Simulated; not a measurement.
**AlH2: one candidate of a structure search**

Where does this trial cell of AlH2 go when cell and atoms are let free?

Computed with an electronic-structure code (DFT PBE, scalar-relativistic, plane waves, PAW, unless a step's input says otherwise).

## 1. Starting point

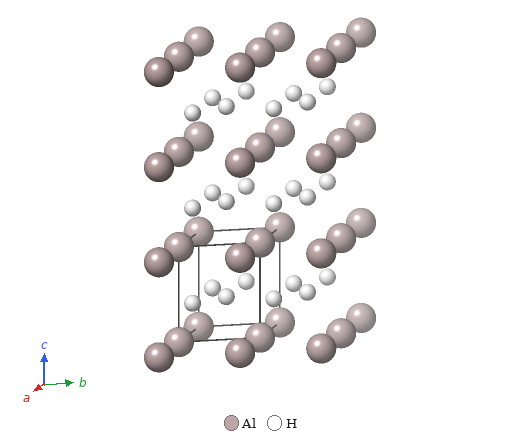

The starting structure, seen slightly off an axis (aluminium light grey, hydrogen white). 2×2×3 cells are drawn. Atoms on the faces are drawn again on the opposite ones.

As a file:

```xyz
3
Lattice="3.0023 0.0000 0.0000 -1.5011 2.6000 0.0000 0.0000 0.0000 3.4352" Properties=species:S:1:pos:R:3 pbc="T T T"
Al    0.0000    0.0000    0.0000
H     1.5011    0.8667    1.7176
H     0.0000    1.7334    1.7176
```

A structure generator made this guess: species swapped into a database cell of LuB2 (P6/mmm, No. 191), with Al on the Lu sites and H on the B sites. Lengths come from tabulated atomic sizes and are only a guess.

## 2. The guess as it stands, on a coarse mesh

Input file input.yaml:

```yaml
crystal:
  lattice:
    - [3.00227045, 0.0, 0.0]
    - [-1.50113522, 2.60004248, 0.0]
    - [0.0, 0.0, 3.43517915]
  atoms:
    - { symbol: Al, position: [0.0, 0.0, 0.0] }
    - { symbol: H, position: [0.66666667, 0.33333333, 0.5] }
    - { symbol: H, position: [0.33333333, 0.66666667, 0.5] }
basis:
  ecutwfc: 420
kpoints:
  mp_grid: { grid: [6, 6, 6] }
hamiltonian:
  xc: pbe
scf:
  occupations: { method: gaussian, width: 0.1 }
  lower_state_search: "off"
output:
  forces: true
  stress: true
  eigenvalues: true
```

The run is started by

```
$ dft run input.yaml --threads 1 --pin off --max-ram 2560MiB --backend cpu --events-out ev --progress --plain --runs-dir out
```

Log, shortened:

```text
Warning: RAYON_NUM_THREADS=1 ignored (pool sized by the plan → 1); use --threads N
[...]
Pseudopotentials: kind: paw
Pseudopotential: Al, paw, valence charge 3, recommended cutoff 420 eV (normal), Al.paw
Pseudopotential: H, paw, valence charge 1, recommended cutoff 420 eV (normal), H.paw
Functional definition: PBE
[...]
Crystal: 3 atoms, lattice volume = 26.815 Å³
Basis set: ecut = 420 eV, 527 PW (Γ), exchange–correlation on 48×48×48 points (8 copies of the dense FFT grid, shifted against one another)
Bands: 7, of which v1, the nominal top of the filled ones, is band 3 counted from 1 (2 counted from 0)
Symmetry: 24 space group operations
Space group: P6/mmm (ITA 191), of the structure as read, at distance tolerance 3.0e-5 Å
k-points: 28 of 216
[...]
SCF iter   1: F=—  HF=-566.971784 eV  |F-HF|=—  |Δ(HF+E_count)|=         —  Δρ=2.79e-3  dr2=3.00e-3  ethr=1.77e-3  ⟨swp⟩=4.5  Hψ=1456  notcnv=0
[...]
SCF iter   6: F=-566.971396 eV  HF=-566.971396 eV  |F-HF|=1.50e-10  |Δ(HF+E_count)|=   1.10e-8  Δρ=9.79e-7  dr2=3.18e-10  ethr=1.32e-9  ⟨swp⟩=3.3  Hψ=740  notcnv=0
[...]
SCF converged after 6 iterations
Free energy (F): -566.971396 eV
[...]
E sigma→0 (E₀):  -566.967161 eV
Entropy (-TS):   -0.008469 eV (-2.823 meV/atom)
Fermi energy:    5.352317 eV
[...]
--- Forces (eV/Å), atoms counted from 1 ---
  atom   1  Al     0.00000000     0.00000000     0.00000000
  atom   2  H     -0.00000000     0.00000000     0.00000000
  atom   3  H      0.00000000    -0.00000000    -0.00000000
[...]
--- Stress (GPa, compression-positive) ---
      -12.687908       0.000000       0.000000
        0.000000     -12.687908       0.000000
        0.000000       0.000000     -11.382379
  P = ⅓ Tr σ = -12.2527 GPa (-122.527 kbar)
--- Band table (eV; the first three rows and the last of 28) ---
  k-point 0: bands = ["-6.2052", "5.1225", "7.1067", "10.3292", "15.2422", "15.2422", "15.6831"]
[...]
```

Run time: 0.38 s. Hardware: 1 thread of Intel Xeon 6975P-C (Granite Rapids), shared host; peak memory 0.31 GiB.

From the probe: pressure -12.3 GPa, largest force 0.00 eV/Å, gap on this mesh none (metal). A cheap, loose relaxation comes first.

## 3. Coarse relaxation

Changes to input.yaml since step 2:

```diff
@@ -22 +22,6 @@
   eigenvalues: true
+relax:
+  adjacent_minimum: "off"
+  f_tol: 0.04
+  max_steps: 70
+  cell: { stress_tol: 0.4 }
```

The run is started by

```
$ dft run input.yaml --threads 1 --pin off --max-ram 2560MiB --backend cpu --events-out ev --progress --plain --runs-dir out
```

Log:

```text
Warning: RAYON_NUM_THREADS=1 ignored (pool sized by the plan → 1); use --threads N
Engine: dft, x86_64-unknown-linux-gnu
[... 4 set-up lines as earlier in the session ...]
  parameter kappa = 0.804
  parameter beta = 0.06672455060314922
  exchange = pbe_x(kappa = kappa, mu = beta*pi^2/3)
  correlation = pbe_c(beta = beta)
Crystal: 3 atoms, lattice volume = 26.815 Å³
Basis set: ecut = 420 eV, 527 PW (Γ), exchange–correlation on 48×48×48 points (8 copies of the dense FFT grid, shifted against one another)
Bands: 7, of which v1, the nominal top of the filled ones, is band 3 counted from 1 (2 counted from 0)
[... 2 set-up lines as earlier in the session ...]
k-points: 28 of 216
Non-local potential: Al, projectors of the file, l = 0: 2, l = 1: 2, l = 2: 1
Non-local potential: H, projectors of the file, l = 0: 2, l = 1: 1
PAW form: soft (Blöchl's): semilocal exchange-correlation on the pseudo side does not see the compensation charge
PAW one-centre angular grid: Al, 110 points (default); XC on 64 Gauss nodes
PAW one-centre angular grid: H, 110 points (default); XC on 64 Gauss nodes
Initial density: superposition of atomic densities (neutral atoms: chi_scale 0, normalization atom), corrected by the library's trained network
Initial wavefunctions: pseudopotential atomic-orbital guess
Functional: x = pbe(κ = 0.804, μ = 0.2195149727645171), c = pbe(β = 0.06672455060314922)
SCF iter   1: F=—  HF=-566.971784 eV  |F-HF|=—  |Δ(HF+E_count)|=         —  Δρ=2.79e-3  dr2=3.00e-3  ethr=1.77e-3  ⟨swp⟩=4.5  Hψ=1456  notcnv=0
preconditioner: auto → none  [metal: Δε(μ)=0.084 eV  Ē_g=10.504 eV  σ=0.100 eV  W_gap=0.44  n_scr=2 (ndim 8)  ℏωp=16.0 eV  f_vac=0.000  D(μ)=1.73/eV (n_scr^D=20)  sad-step TF]
SCF iter   2: F=—  HF=-566.971578 eV  |F-HF|=—  |Δ(HF+E_count)|=   2.06e-4  Δρ=1.84e-3  dr2=1.12e-3  ethr=5.99e-5  ⟨swp⟩=1.0  Hψ=420  notcnv=0
SCF iter   3: F=—  HF=-566.971394 eV  |F-HF|=—  |Δ(HF+E_count)|=   1.84e-4  Δρ=2.06e-4  dr2=2.60e-5  ethr=2.23e-5  ⟨swp⟩=1.0  Hψ=183  notcnv=0
SCF iter   4: F=—  HF=-566.971396 eV  |F-HF|=—  |Δ(HF+E_count)|=   1.92e-6  Δρ=5.98e-5  dr2=1.45e-6  ethr=5.20e-7  ⟨swp⟩=2.2  Hψ=233  notcnv=0
iter 5 did not close the SCF: its close was put off for the readings that it lacked (scf_convergence_deferred on its scf_iter line)
SCF iter   5: F=-566.971396 eV  HF=-566.971396 eV  |F-HF|=3.81e-8  |Δ(HF+E_count)|=   1.68e-7  Δρ=1.26e-5  dr2=6.58e-8  ethr=2.90e-8  ⟨swp⟩=1.6  Hψ=219  notcnv=0
SCF iter   6: F=-566.971396 eV  HF=-566.971396 eV  |F-HF|=1.48e-10  |Δ(HF+E_count)|=   1.10e-8  Δρ=9.76e-7  dr2=3.16e-10  ethr=1.32e-9  ⟨swp⟩=3.3  Hψ=738  notcnv=0
SCF 1 converged in 6 iterations: F = -566.971396 eV  dr2 = 3.16e-10
relax step   1: F+E_penalty+E_count = -566.97139573 eV  Δ(F+E_penalty+E_count) = +0.000e0 eV  max|allowed force component| = 2.506e-18 eV/Å  Δτ_max = 0.0000 Å  P = -12.253 GPa  Ω = 26.815 Å³  (6 SCF iters, dr2 threshold 1.00e-7 eV, accepted)
Crystal: 3 atoms, lattice volume = 23.106 Å³
Basis set: ecut = 420 eV, 443 PW (Γ), exchange–correlation on 48×48×48 points (8 copies of the dense FFT grid, shifted against one another)
Initial density: handed on by an earlier stage of this run
Initial wavefunctions: those handed on with the density
iter 1 solved again at ethr=3.54e-4 eV; its pass at ethr=3.10e-3 eV (dr2=1.77e-2 eV) is discarded
SCF iter   1: F=—  HF=-567.208376 eV  |F-HF|=—  |Δ(HF+E_count)|=         —  Δρ=8.12e-3  dr2=1.69e-2  ethr=3.54e-4  ⟨swp⟩=1.0  Hψ=1851  notcnv=0
preconditioner: auto → none  [metal: Δε(μ)=0.053 eV  Ē_g=11.648 eV  σ=0.100 eV  W_gap=0.29  n_scr=2 (ndim 8)  ℏωp=17.3 eV  f_vac=0.000  D(μ)=0.95/eV (n_scr^D=8)]
SCF iter   2: F=—  HF=-567.201986 eV  |F-HF|=—  |Δ(HF+E_count)|=   6.39e-3  Δρ=2.55e-3  dr2=1.78e-3  ethr=3.39e-4  ⟨swp⟩=1.0  Hψ=196  notcnv=0
SCF iter   3: F=—  HF=-567.201002 eV  |F-HF|=—  |Δ(HF+E_count)|=   9.83e-4  Δρ=3.92e-4  dr2=4.18e-5  ethr=3.56e-5  ⟨swp⟩=1.1  Hψ=201  notcnv=0
SCF iter   4: F=—  HF=-567.200963 eV  |F-HF|=—  |Δ(HF+E_count)|=   3.89e-5  Δρ=7.29e-5  dr2=9.75e-7  ethr=8.37e-7  ⟨swp⟩=1.8  Hψ=243  notcnv=0
SCF iter   5: F=-567.200962 eV  HF=-567.200962 eV  |F-HF|=1.79e-9  |Δ(HF+E_count)|=   1.13e-6  Δρ=3.81e-6  dr2=3.06e-9  ethr=6.00e-9  ⟨swp⟩=4.9  Hψ=1038  notcnv=0
SCF 2 converged in 5 iterations: F = -567.200962 eV  dr2 = 3.06e-9
relax step   2: F+E_penalty+E_count = -567.20096230 eV  Δ(F+E_penalty+E_count) = -2.296e-1 eV  max|allowed force component| = 5.011e-18 eV/Å  Δτ_max = 0.0000 Å  P = -6.006 GPa  Ω = 23.106 Å³  energy of the carried Pulay correction = +3.670e-3 eV  (5 SCF iters, dr2 threshold 3.00e-7 eV, accepted)
Crystal: 3 atoms, lattice volume = 21.134 Å³
Basis set: ecut = 420 eV, 407 PW (Γ), exchange–correlation on 48×48×48 points (8 copies of the dense FFT grid, shifted against one another)
iter 1 solved again at ethr=5.23e-5 eV; its pass at ethr=3.10e-3 eV (dr2=2.62e-3 eV) is discarded
SCF iter   1: F=—  HF=-567.239768 eV  |F-HF|=—  |Δ(HF+E_count)|=         —  Δρ=3.43e-3  dr2=2.52e-3  ethr=5.23e-5  ⟨swp⟩=1.0  Hψ=1820  notcnv=0
preconditioner: auto → none  [insulator: Δε(μ)=0.342 eV  Ē_g=12.391 eV  σ=0.100 eV  W_gap=0.74  n_scr=2 (ndim 8)  ℏωp=18.1 eV  f_vac=0.000  D(μ)=0.55/eV (n_scr^D=2)  ε∞_Penn≈3.1]
SCF iter   2: F=—  HF=-567.238401 eV  |F-HF|=—  |Δ(HF+E_count)|=   1.37e-3  Δρ=1.11e-3  dr2=2.41e-4  ethr=5.05e-5  ⟨swp⟩=1.0  Hψ=196  notcnv=0
SCF iter   3: F=—  HF=-567.238139 eV  |F-HF|=—  |Δ(HF+E_count)|=   2.62e-4  Δρ=1.70e-4  dr2=4.75e-6  ethr=4.83e-6  ⟨swp⟩=1.1  Hψ=205  notcnv=0
SCF iter   4: F=-567.238131 eV  HF=-567.238131 eV  |F-HF|=3.05e-8  |Δ(HF+E_count)|=   7.34e-6  Δρ=2.36e-5  dr2=8.93e-8  ethr=6.00e-9  ⟨swp⟩=5.5  Hψ=1060  notcnv=0
SCF 3 converged in 4 iterations: F = -567.238131 eV  dr2 = 8.93e-8
relax step   3: F+E_penalty+E_count = -567.23813146 eV  Δ(F+E_penalty+E_count) = -3.717e-2 eV  max|allowed force component| = 1.156e-18 eV/Å  Δτ_max = 0.0000 Å  P = +0.958 GPa  Ω = 21.134 Å³  energy of the carried Pulay correction = +5.906e-3 eV  (4 SCF iters, dr2 threshold 3.00e-7 eV, accepted)
Crystal: 3 atoms, lattice volume = 21.138 Å³
iter 1 solved again at ethr=2.54e-6 eV; its pass at ethr=3.10e-3 eV (dr2=1.27e-4 eV) is discarded
SCF iter   1: F=—  HF=-567.235506 eV  |F-HF|=—  |Δ(HF+E_count)|=         —  Δρ=7.82e-4  dr2=1.25e-4  ethr=2.54e-6  ⟨swp⟩=1.4  Hψ=1824  notcnv=0
preconditioner: auto → none  [metal: Δε(μ)=0.078 eV  Ē_g=12.367 eV  σ=0.100 eV  W_gap=0.40  n_scr=2 (ndim 8)  ℏωp=18.1 eV  f_vac=0.000  D(μ)=0.86/eV (n_scr^D=8)]
SCF iter   2: F=—  HF=-567.235475 eV  |F-HF|=—  |Δ(HF+E_count)|=   3.17e-5  Δρ=3.60e-4  dr2=1.85e-5  ethr=2.51e-6  ⟨swp⟩=1.0  Hψ=196  notcnv=0
SCF iter   3: F=—  HF=-567.235475 eV  |F-HF|=—  |Δ(HF+E_count)|=   5.08e-8  Δρ=7.64e-5  dr2=8.72e-7  ethr=3.70e-7  ⟨swp⟩=1.0  Hψ=196  notcnv=0
SCF iter   4: F=-567.235475 eV  HF=-567.235475 eV  |F-HF|=5.91e-12  |Δ(HF+E_count)|=   4.89e-8  Δρ=7.39e-6  dr2=9.81e-9  ethr=6.00e-9  ⟨swp⟩=4.5  Hψ=945  notcnv=0
SCF 4 converged in 4 iterations: F = -567.235475 eV  dr2 = 9.81e-9
relax step   4: F+E_penalty+E_count = -567.23547479 eV  Δ(F+E_penalty+E_count) = +2.657e-3 eV  max|allowed force component| = 1.214e-17 eV/Å  Δτ_max = 0.0000 Å  P = +1.209 GPa  Ω = 21.138 Å³  energy of the carried Pulay correction = +5.843e-3 eV  (4 SCF iters, dr2 threshold 3.00e-7 eV, rejected (line search))
Crystal: 3 atoms, lattice volume = 21.293 Å³
iter 1 solved again at ethr=3.85e-6 eV; its pass at ethr=3.10e-3 eV (dr2=1.92e-4 eV) is discarded
SCF iter   1: F=—  HF=-567.244177 eV  |F-HF|=—  |Δ(HF+E_count)|=         —  Δρ=8.82e-4  dr2=1.85e-4  ethr=3.85e-6  ⟨swp⟩=2.2  Hψ=1786  notcnv=0
preconditioner: auto → none  [insulator: Δε(μ)=0.338 eV  Ē_g=12.317 eV  σ=0.100 eV  W_gap=0.77  n_scr=2 (ndim 8)  ℏωp=18.0 eV  f_vac=0.000  D(μ)=0.53/eV (n_scr^D=2)  ε∞_Penn≈3.1]
SCF iter   2: F=—  HF=-567.244123 eV  |F-HF|=—  |Δ(HF+E_count)|=   5.42e-5  Δρ=3.95e-4  dr2=2.96e-5  ethr=3.70e-6  ⟨swp⟩=1.0  Hψ=196  notcnv=0
SCF iter   3: F=—  HF=-567.244107 eV  |F-HF|=—  |Δ(HF+E_count)|=   1.56e-5  Δρ=4.25e-5  dr2=3.09e-7  ethr=5.91e-7  ⟨swp⟩=1.2  Hψ=202  notcnv=0
SCF iter   4: F=—  HF=-567.244107 eV  |F-HF|=—  |Δ(HF+E_count)|=   3.11e-7  Δρ=1.02e-5  dr2=1.55e-8  ethr=6.18e-9  ⟨swp⟩=1.8  Hψ=235  notcnv=0
SCF iter   5: F=-567.244107 eV  HF=-567.244107 eV  |F-HF|=5.68e-12  |Δ(HF+E_count)|=   1.08e-9  Δρ=4.78e-7  dr2=3.33e-11  ethr=3.84e-11  ⟨swp⟩=3.9  Hψ=481  notcnv=0
SCF 5 converged in 5 iterations: F = -567.244107 eV  dr2 = 3.33e-11
relax step   5: F+E_penalty+E_count = -567.24410674 eV  Δ(F+E_penalty+E_count) = -5.975e-3 eV  max|allowed force component| = 7.517e-18 eV/Å  Δτ_max = 0.0000 Å  P = +0.253 GPa  Ω = 21.293 Å³  energy of the carried Pulay correction = +5.701e-3 eV  (5 SCF iters, accepted)
Crystal: 3 atoms, lattice volume = 21.354 Å³
iter 1 solved again at ethr=6.77e-8 eV; its pass at ethr=3.10e-3 eV (dr2=3.38e-6 eV) is discarded
SCF iter   1: F=—  HF=-567.244101 eV  |F-HF|=—  |Δ(HF+E_count)|=         —  Δρ=1.29e-4  dr2=3.49e-6  ethr=6.77e-8  ⟨swp⟩=2.1  Hψ=1664  notcnv=0
preconditioner: auto → none  [insulator: Δε(μ)=0.335 eV  Ē_g=12.292 eV  σ=0.100 eV  W_gap=0.78  n_scr=2 (ndim 8)  ℏωp=18.0 eV  f_vac=0.000  D(μ)=0.53/eV (n_scr^D=2)  ε∞_Penn≈3.1]
SCF iter   2: F=—  HF=-567.244092 eV  |F-HF|=—  |Δ(HF+E_count)|=   8.90e-6  Δρ=4.54e-5  dr2=4.31e-7  ethr=6.77e-8  ⟨swp⟩=1.0  Hψ=196  notcnv=0
SCF iter   3: F=-567.244091 eV  HF=-567.244091 eV  |F-HF|=6.85e-9  |Δ(HF+E_count)|=   3.56e-7  Δρ=5.30e-6  dr2=5.68e-9  ethr=6.00e-9  ⟨swp⟩=4.1  Hψ=918  notcnv=0
SCF 6 converged in 3 iterations: F = -567.244091 eV  dr2 = 5.68e-9
relax step   6: F+E_penalty+E_count = -567.24409131 eV  Δ(F+E_penalty+E_count) = +1.544e-5 eV  max|allowed force component| = 1.349e-18 eV/Å  Δτ_max = 0.0000 Å  P = -0.013 GPa  Ω = 21.354 Å³  energy of the carried Pulay correction = +5.630e-3 eV  (3 SCF iters, dr2 threshold 3.00e-7 eV, accepted)
Basis set: ecut = 420 eV, 407 PW (Γ), exchange–correlation on 40×40×48 points (8 copies of the dense FFT grid, shifted against one another)
Initial wavefunctions: pseudopotential atomic-orbital guess (no wavefunctions were taken with the density)
iter 1 solved again at ethr=8.17e-8 eV; its pass at ethr=3.10e-3 eV (dr2=4.08e-6 eV) is discarded
SCF iter   1: F=—  HF=-567.240470 eV  |F-HF|=—  |Δ(HF+E_count)|=         —  Δρ=4.65e-4  dr2=4.82e-6  ethr=8.17e-8  ⟨swp⟩=2.4  Hψ=1991  notcnv=0
SCF iter   2: F=—  HF=-567.240491 eV  |F-HF|=—  |Δ(HF+E_count)|=   2.10e-5  Δρ=2.33e-4  dr2=1.05e-6  ethr=8.17e-8  ⟨swp⟩=2.0  Hψ=253  notcnv=0
SCF iter   3: F=—  HF=-567.240499 eV  |F-HF|=—  |Δ(HF+E_count)|=   7.77e-6  Δρ=2.23e-5  dr2=2.39e-8  ethr=2.10e-8  ⟨swp⟩=2.0  Hψ=258  notcnv=0
SCF iter   4: F=-567.240499 eV  HF=-567.240499 eV  |F-HF|=5.22e-10  |Δ(HF+E_count)|=   6.22e-8  Δρ=2.35e-6  dr2=4.47e-10  ethr=3.84e-11  ⟨swp⟩=4.2  Hψ=588  notcnv=0
SCF 7 converged in 4 iterations: F = -567.240499 eV  dr2 = 4.47e-10
relax step   7: F+E_penalty+E_count = -567.24049865 eV  Δ(F+E_penalty+E_count) = +3.593e-3 eV  max|allowed force component| = 3.277e-18 eV/Å  Δτ_max = 0.0000 Å  P = -0.133 GPa  Ω = 21.354 Å³  stress off target by 2.19e-1 GPa  SCF on the basis re-selected at this cell (its energy is not comparable with the rows above)  (4 SCF iters)
basis re-selected at this cell: Δ(F+E_penalty+E_count) = +3.593e-3 eV, ΔP = -0.120 GPa vs the last step (what re-selecting the basis moved, of the pressure what is left beyond the Pulay correction that the steps carried, after the strain that the cell walked since its last selection, with what the two solves' SCF thresholds leave and, on support functions, any second-order correction that the steps lacked; it is no measure of the basis error at this ecutwfc). The dense FFT grid was sized anew with the basis: this SCF ran on 20×20×24 points, the steps before it on 24×24×24, so part of this shift can come from that change (see relax.cell in the input reference). This SCF's stress stands 2.19e-1 GPa from its target on what of the cell is left free (relax.cell.stress_tol is 4.00e-1 GPa) and its largest allowed force component is 3.28e-18 eV/Å (relax.f_tol is 4.00e-2 eV/Å): within both
SCF converged after 4 iterations
Free energy (F): -567.240499 eV
Harris-Foulkes:  -567.240499 eV  (|F-HF|=5.22e-10)
Internal energy: -567.237832 eV  (E = F + TS)
E sigma→0 (E₀):  -567.239166 eV
Entropy (-TS):   -0.002666 eV (-0.889 meV/atom)
Fermi energy:    7.653470 eV
--- Per-component energies (eV) ---
  E_band       = 9.989989
  E_kinetic    = 49.507755
  E_local      = -0.714202  (includes V_loc(G=0)·N_el)
  E_nonlocal   = 12.430119
  E_hartree    = 2.905666
  E_xc         = -57.870668
  E_vxc        = -52.579228  (∫ρ·V_xc dr)
  E_paw        = -467.929621  (= ΣΔE_a)
  E_vpaw       = -4.463845  (= ΣTr[D̂ρ^β])
  E_aug_tail   = -0.001909  (compensation charges beyond the density's cutoff)
  E_ewald      = -105.564973
  E_smearing   = -0.002666  (= −TS)
  E_closure    = 0.000000  (closes the sum)
  Σ components = -567.240499   (vs F -567.240499, Δ=0.00e0)
--- Forces (eV/Å), atoms counted from 1 ---
  atom   1  Al     0.00000000     0.00000000     0.00000000
  atom   2  H     -0.00000000     0.00000000    -0.00000000
  atom   3  H      0.00000000    -0.00000000     0.00000000
  max |Σ_I F_I| component: 5.78e-19 eV/Å
--- Stress (GPa, compression-positive) ---
       -0.089450       0.000000       0.000000
       -0.000000      -0.089450       0.000000
        0.000000       0.000000      -0.218948
  P = ⅓ Tr σ = -0.1326 GPa (-1.326 kbar)
--- Band table (eV; the first three rows and the last of 28) ---
  k-point 0: bands = ["-5.9875", "8.0269", "9.8279", "13.4515", "18.6145", "18.6145", "19.2044"]
  k-point 1: bands = ["-5.6032", "4.5628", "13.6285", "13.8923", "18.9804", "18.9804", "19.5153"]
  k-point 2: bands = ["-4.5171", "1.1521", "14.0271", "18.2989", "19.9850", "19.9850", "20.5275"]
  k-point 27: bands = ["3.3670", "3.3670", "6.6764", "6.6764", "7.5818", "9.3131", "25.8819"]
--- Relaxed structure (6 steps of the walk, 5 accepted, 1 SCFs on fresh bases) ---
  F+E_penalty+E_count = -567.24049865 eV   max|allowed force component| = 3.277e-18 eV/Å   (the final SCF, on the basis selected at the relaxed cell)
  cell:  # Å, volume = 21.3537 Å³
    - [2.801904659030741, -2.6940950348252005e-9, -8.14279096388786e-27]
    - [-1.4009523271822157, 2.426520615049645, 7.334056400675986e-18]
    - [-2.357719044600799e-33, 9.689763847507115e-18, 3.1407706386457037]
  atoms:
    - { symbol: Al, position: [-2.344062241225978e-35, -4.115167713140289e-36, 1.9466981078248985e-37] }
    - { symbol: H, position: [0.6666666666666667, 0.3333333333333333, 0.49999999999999994] }
    - { symbol: H, position: [0.33333333333333337, 0.6666666666666666, 0.49999999999999994] }
```

Wall time 2.2 s (1 thread of Intel Xeon 6975P-C (Granite Rapids), shared host); peak memory 0.32 GiB.

Step by step:

| step | energy from step 1 (eV/cell) | largest force component (eV/Å) | pressure (GPa) | volume (Å³) |
| --- | --- | --- | --- | --- |
| 1 | 0.0000 | 0.0000 | -12.25 | 26.82 |
| 2 | -0.2296 | 0.0000 | -6.01 | 23.11 |
| 3 | -0.2667 | 0.0000 | 0.96 | 21.13 |
| 4 | -0.2641 | 0.0000 | 1.21 | 21.14 |
| 5 | -0.2727 | 0.0000 | 0.25 | 21.29 |
| 6 | -0.2727 | 0.0000 | -0.01 | 21.35 |
| 7 | -0.2691 | 0.0000 | -0.13 | 21.35 |

Step 1 is the start. Step 7 repeats the geometry before it on a plane-wave basis chosen anew for that cell, so its energy need not be comparable with the rows above. Step 4 was tried and not accepted.

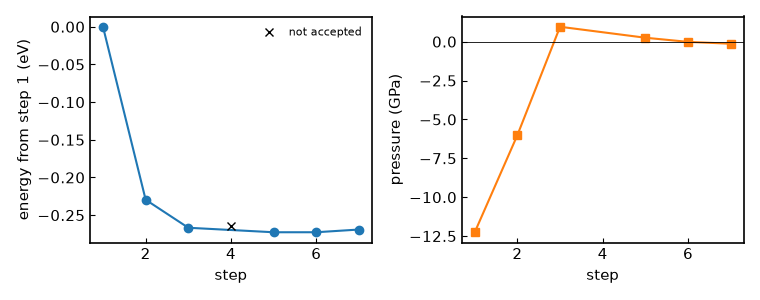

Energy and pressure along the relaxation.

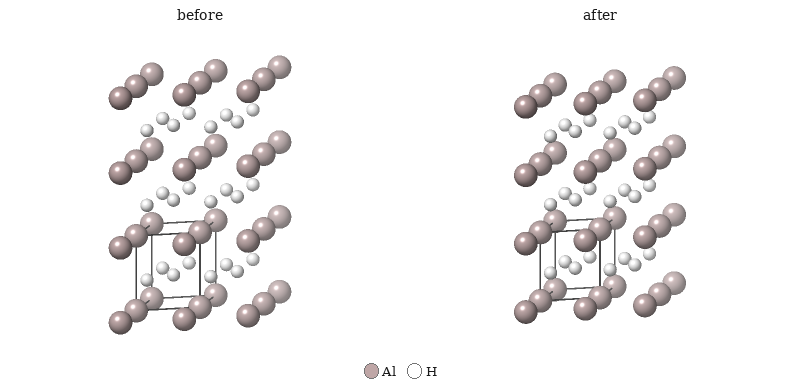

The structure before (left) and after (right) the relaxation, drawn at the same scale.

|  | before | after | change |
| --- | --- | --- | --- |
| a (Å) | 3.002 | 2.802 | -6.7 % |
| b (Å) | 3.002 | 2.802 | -6.7 % |
| c (Å) | 3.435 | 3.141 | -8.6 % |
| volume (Å³/atom) | 8.94 | 7.12 | -20.4 % |
| shortest distance (Å) | 1.733 | 1.618 | -6.7 % |
| space group (0.01 Å) | P6/mmm | P6/mmm | same |

The run keeps the 24 symmetry operations of the start, so it could not have lowered the symmetry.

(Part 1 of 2 ends here.)
